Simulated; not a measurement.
## Mn3Si: single-point calculation (part 1 of 3)

System: Mn3Si (Fm-3m, 4 atoms in the cell).
Method: DFT, LDA, PAW with the program's default frozen-core files, scalar-relativistic.

The structure derives from an entry of the Crystallography Open Database. It belongs to a series of runs on one base structure; here: moments marked - in +-- held at 45 degrees to the others, PAW files. Figures and captions count atoms from 1; the log counts them from 0 in places.

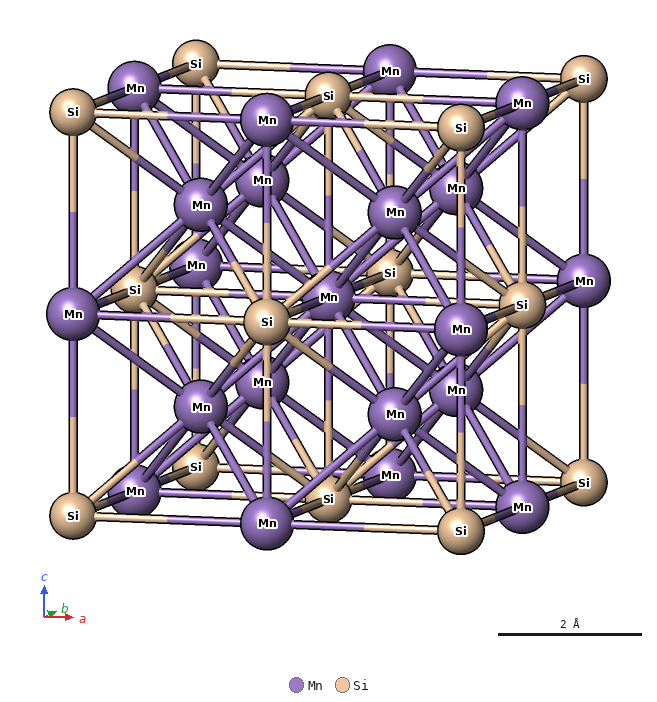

**Figure 1.** The input geometry (ball-and-stick view of the cell 4 times as large as that of the calculation, set on its symmetry axes, seen slightly off an axis). Near neighbours in the crystal (not all of them lie inside the picture): Mn has 8 Mn at 2.48 Å and 6 Si at 2.86 Å; Mn has 4 Mn at 2.48 Å and 4 Si at 2.48 Å; Si has 14 Mn at 2.48 to 2.86 Å.

## Input file
```yaml
crystal:
  lattice:
    - [0.0, 2.861, 2.861]
    - [2.861, 0.0, 2.861]
    - [2.861, 2.861, 0.0]
  atoms:
    - { symbol: Mn, position: [0.5, 0.5, 0.5], spin: 2.4, spin_axis: [0.0, 0.0, 1.0] }
    - { symbol: Mn, position: [0.25, 0.25, 0.25], spin: 0.7, spin_axis: [0.70710678, 0.0, 0.70710678] }
    - { symbol: Mn, position: [0.75, 0.75, 0.75], spin: 0.7, spin_axis: [0.70710678, 0.0, 0.70710678] }
    - { symbol: Si, position: [0.0, 0.0, 0.0] }
magnetization:
  noncollinear: true
  spin_locking: { lock_directions: true }
kpoints:
  mp_grid: { grid: [10, 10, 10] }
scf:
  occupations: { method: fermi_dirac, width: 0.05 }
  max_iter: 150
  lower_state_search: "off"
hamiltonian:
  xc: lda
  pseudopotentials: { kind: paw }
output:
  eigenvalues: false
  write_density: true
  write_potential: true
  elf: true
  volumetric_format: npy
```

Run on 2 threads of Arm Neoverse V2, 24 GiB of memory available, shared host.

Run as:
```bash
dft run input.yaml --threads 2 --pin off --max-ram 6144MiB --backend cpu --events-out ev --progress --plain --runs-dir out
```

## Output
```
settings of this run that can trade accuracy for cost: output.eigenvalues: false. Do not mix this run's numbers with those of runs without the same settings; the input reference describes each key
Engine: dft, aarch64-unknown-linux-gnu
Pseudopotentials: kind: paw
Pseudopotential: Mn, paw, valence charge 15, recommended cutoff 420 eV (normal), Mn.paw
Pseudopotential: Si, paw, valence charge 4, recommended cutoff 420 eV (normal), Si.paw
Functional definition: SPW92
  exchange = slater_x
  correlation = pw_c
Crystal: 4 atoms, lattice volume = 46.836 Å³
Basis set: ecut = 420 eV, 941 PW (Γ)
Bands: 60, of which v1, the nominal top of the filled ones, is band 49 counted from 1 (48 counted from 0)
Symmetry: 48 space group operations + 48 with time reversal
Moments: of one size on atoms that these operations exchange, one fixing the others by the rotation that the starting moments gave each, and all in one plane where the starting moments lie in one or along one axis (crystal.symmetry.detect: false holds none)
k-points: 47 of 1000
Non-local potential: Mn, projectors of the file, l = 0: 3, l = 1: 2, l = 2: 3, l = 3: 1
Non-local potential: Si, projectors of the file, l = 0: 2, l = 1: 2, l = 2: 2
PAW form: soft (Blöchl's): semilocal exchange-correlation on the pseudo side does not see the compensation charge
PAW frozen core: Mn, regenerated for the run's functional, and the local potential with it (the file was generated under x = pbe(κ = 0.804, μ = 0.2195149727645171), c = pbe(β = 0.06672455060314922))
PAW frozen core: Si, regenerated for the run's functional, and the local potential with it (the file was generated under x = pbe(κ = 0.804, μ = 0.2195149727645171), c = pbe(β = 0.06672455060314922))
PAW one-centre angular grid: Mn, 590 points (default); XC on 64 Gauss nodes
PAW one-centre angular grid: Si, 110 points (default); XC on 64 Gauss nodes
Initial density: superposition of atomic densities (chi_scale 0.1, normalization cell)
Starting moments: Σ|m| = 3.8 μB on 3 of 4 sites
Initial wavefunctions: pseudopotential atomic-orbital guess
Functional: x = slater, c = lda
```

Cost: the run behind this (4 atoms in its input) took 54 s of wall time on 2 threads of Arm Neoverse V2. The machine was shared, and the program was a development build.
